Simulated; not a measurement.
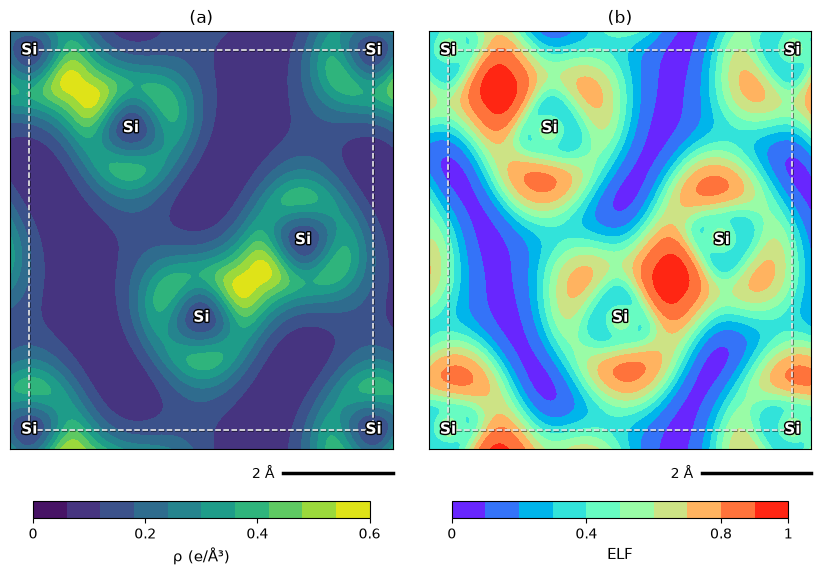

Si. (a) valence charge density (pseudo); (b) electron localisation function on the (010) plane of the conventional cell.

Space group Ibca; not relaxed (largest force 0.5 eV/Å); computed pressure about −4 GPa in this cell; PAW files of the earlier set (soft_1).

Theory: DFT PBEsol, scalar-relativistic, plane waves, PAW.

```
CELL_PARAMETERS angstrom
0.00000 0.00000 6.28576
6.92264 0.00000 0.00000
0.00000 6.92264 0.00000
ATOMIC_POSITIONS crystal
Si 0.10240 0.10240 0.10240
Si 0.60240 0.60240 0.60240
Si 0.10240 0.89760 0.39760
Si 0.60240 0.39760 0.89760
Si 0.39760 0.10240 0.89760
Si 0.89760 0.60240 0.39760
Si 0.89760 0.39760 0.10240
Si 0.39760 0.89760 0.60240
Si 0.39760 0.39760 0.39760
Si 0.89760 0.89760 0.89760
Si 0.39760 0.60240 0.10240
Si 0.89760 0.10240 0.60240
Si 0.10240 0.39760 0.60240
Si 0.60240 0.89760 0.10240
Si 0.60240 0.10240 0.39760
Si 0.10240 0.60240 0.89760
```

> Interpret the plot.

- The plane passes through Si nuclei.
- Si–Si (2.34 Å): ρ at the midpoint is about 0.56 e/Å³; the ELF peaks at about 0.95 between the atoms.
- Between the atoms the lowest density in this plane is 0.07 e/Å³.

Time and hardware: the PBEsol single point behind this (8 atoms in its input) took 3.6 s of wall time on 4 threads of AMD EPYC 9R45 (Zen 5), with a peak memory of 0.78 GiB. Command: `dft run input.yaml --threads 4 --pin off --max-ram 8192MiB --backend cpu --events-out ev --progress --plain --runs-dir out`. The host was shared, and the program was a development build.
